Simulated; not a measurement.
# Phonon branches of LaSb

LaSb (space group Fm3̄m, No. 225); a = 6.452 Å. The plot shows phonons computed with PBEsol from force constants that density-functional perturbation theory gave on 4 × 4 × 4 wavevectors (a plane-wave cutoff of 420 eV and 12 × 12 × 12 k-points), at the computed lattice constants. The density of states is smoothed a little.

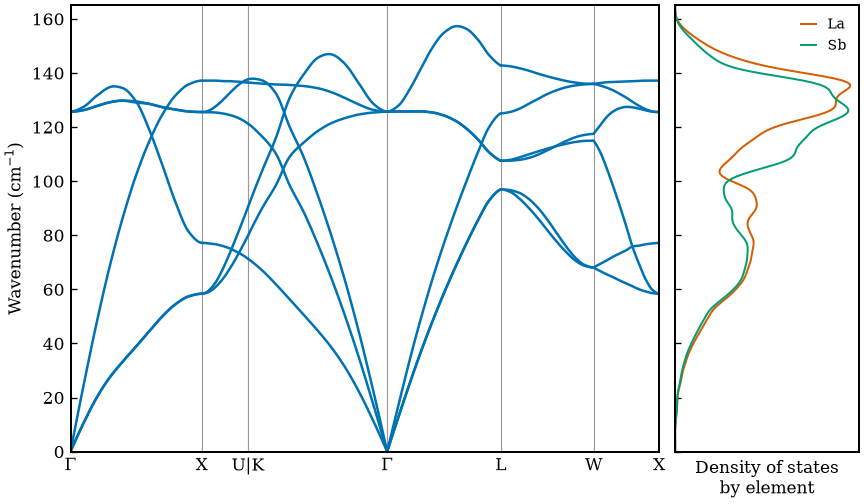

The primitive cell holds two atoms, which makes six branches: three acoustic ones and three optical ones. On the lines shown the spectrum ends at 157 cm⁻¹, between L and Γ, about 40 % of the way from L. The slopes of the acoustic branches next to Γ give speeds of sound towards X of 2.0 km/s for the two transverse waves and 4.8 km/s for the longitudinal one. Along Γ–X, for example, the two lowest branches coincide: they are the transverse acoustic pair, which reaches 58.4 cm⁻¹ at X. The zero-point energy comes to 19.4 meV per atom.

Measured cost: 5.1 min on 4 threads of Intel Xeon Platinum 8488C (Sapphire Rapids), shared host (DFPT phonons, PBEsol, LaSb, 2 atoms, k-mesh 12×12×12, cutoff 420 eV, q-mesh 4×4×4).
